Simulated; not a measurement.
The site moment computed for FePt3 (Isoferroplatinum), space group Pm-3m.

Level of theory: PBEsol; plane-wave spin-polarised DFT, collinear, PAW, self-consistent single point; PAW set soft_1. Run with cutoff 420 eV, 10×5×10 k-mesh, Fermi-Dirac occupations, smearing width 0.1 eV, search for lower states off, initial order antiferro q=(0,1/2,1/2) +-, supercell matrix ([1, 0, 0], [0, 2, 0], [0, 1, 1]), start orbitals atoms, PAW set soft 1, starting moments 2.8 -2.8 0 0 0 0 0 0 μB. Functional: PBEsol. The state is antiferromagnetic and need not be the lowest. The cell is a database entry; whether it is the phase that this substance takes at low temperature was not checked, so the results belong to this structure alone. The program's own search for lower states was off in the run that this rests on.

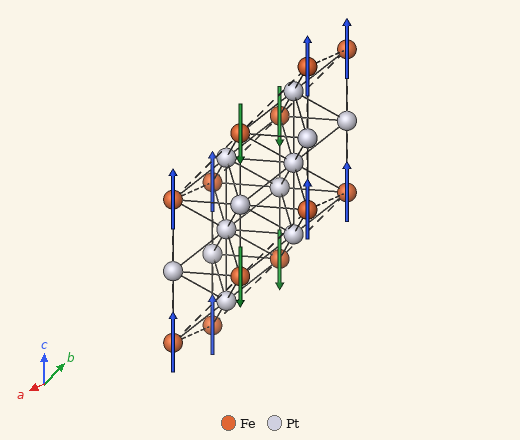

Site moment as arrows, the longest 3.24 μB. Up and down stand for the sign. Arrows give size and sign along the axis of quantisation, drawn up and down the page. The two directions have two colours. Some periodic images of atoms are drawn too.

Q: Read off the main features.

Of the site moment by atom, the largest in size is 3.24 μB, on Fe1. Opposed moments of equal size cancel, so the cell has no net moment. Symmetry leaves 3 kinds of site among the 8 atoms, and equivalent atoms carry values of equal size.

Site moment by atom:

```csv
atom,site moment (μB)
Fe1,3.24
Fe2,-3.24
Pt3,0.00
Pt4,0.00
Pt5,0.00
Pt6,0.00
Pt7,0.00
Pt8,0.00
```

Run time: 24 s on 4 threads of Arm Neoverse V2, shared host (SCF, PBEsol, spin-polarised, FePt3, 8 atoms, k-mesh 10×5×10, cutoff 420 eV).

[Logs and program files are shortened in this print: banners, set-up blocks, solver, clock and traceback lines can be left out without a mark of their own.]

[Logs are printed without paths, hosts, clocks, repeated set-up lines and the standing remarks that a program may print on its own settings, such as how far it seeks lower states.]

[Hosts, paths, dates, database ids (printed as entryN), source tags and the programs' standing remarks are cut or masked in the printed files.]

[Where a cell is said to come from a database of computed structures, the database is the Materials Project.]
